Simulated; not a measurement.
# Single-point calculation of SiN$_{2}$H$_{4}$S

- system: SiN$_{2}$H$_{4}$S
- method: RKS B2PLYP (frozen core)/def2-TZVPP

The geometry comes from this level: PBE0-D4/def2-TZVP.

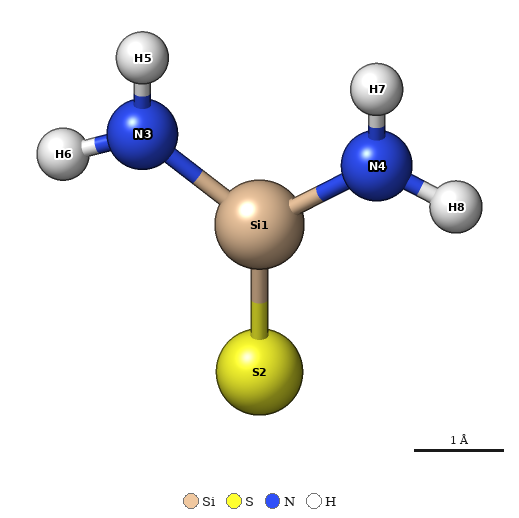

Figure 1. The structure (ball-and-stick view, seen at an oblique angle; atoms are numbered from 1 in the order of the input).

### The input
```yaml
crystal:
  periodic: [false, false, false]
  atoms:
    - {symbol: Si, position_ang: [-0.229875, -0.698364, 0.199667]}
    - {symbol: S, position_ang: [-0.025445, -2.203517, -1.011540]}
    - {symbol: N, position_ang: [0.808368, -0.296525, 1.458365]}
    - {symbol: N, position_ang: [-1.476075, 0.428551, 0.171681]}
    - {symbol: H, position_ang: [0.702330, 0.481906, 2.085357]}
    - {symbol: H, position_ang: [1.623805, -0.855827, 1.641054]}
    - {symbol: H, position_ang: [-1.581441, 1.207941, 0.797667]}
    - {symbol: H, position_ang: [-2.205839, 0.360240, -0.516739]}
basis:
  gaussian: {orbitals: def2-TZVPP}
hamiltonian: {xc: {name: B2PLYP}}
```

Launched with:
```bash
dft run in.yaml --threads 8 --pin off --events-out ev --progress --plain --max-ram 19148MiB
```

### The program's output
```
Functional definition: B2PLYP
  name "B2PLYP"
  cite "Grimme, J. Chem. Phys. 124, 034108 (2006) doi:10.1063/1.2148954"
  cite "Becke, Phys. Rev. A 38, 3098 (1988) doi:10.1103/PhysRevA.38.3098"
  cite "Lee, Yang & Parr, Phys. Rev. B 37, 785 (1988) doi:10.1103/PhysRevB.37.785"
  parameter a = 0.53
  parameter c = 0.27
  exchange = (1 - a)*b88_x + a*exact_x
  correlation = (1 - c)*lyp_c + c*(mp2_os + mp2_ss)
1176 factors; integrals over basis functions are off by at most 1.3e-3 eV
mean field evaluation 1: about -21740.1173 eV, gradient 6.4e1 eV
mean field evaluation 2: about -21740.2582 eV, gradient 6.4e1 eV
mean field evaluation 4: about -21747.5803 eV, gradient 4.6e0 eV
mean field evaluation 8: about -21747.6462 eV, gradient 4.5e-1 eV
mean field evaluation 16: about -21747.6467 eV, gradient 6.3e-5 eV
mean field -21747.64674711 eV, -799.2112768721 hartree, gradient 3.7e-6 eV, S^2 0.000000; 0 other end points of the search recorded, 0 dependent functions left out
12 core orbitals not correlated: weight in the atoms' cores, before any rotation towards them, 1.000 or more for the frozen orbitals, at most 0.000 for the correlated occupied ones
reference -21747.64689631 eV, -799.2112823547 hartree; 12, 12 occupied and 178, 178 virtual orbitals, 1176 factors
second order -23.30141805 eV of doubles, -0.00000000 eV of singles
Total energy: -21753.93827918 eV, -799.4424864109 hartree
```

### Summary

- outcome: converged
- total energy: −21753.9383 eV
- mean-field energy: −21747.6469 eV
- SCF solution under orbital rotations: stable
- hardware: 8 threads of Arm Neoverse V1, 23 GiB of memory available, shared host
- wall time: 1.9 s (CPU time 13 s)
- peak memory: 0.5 GiB
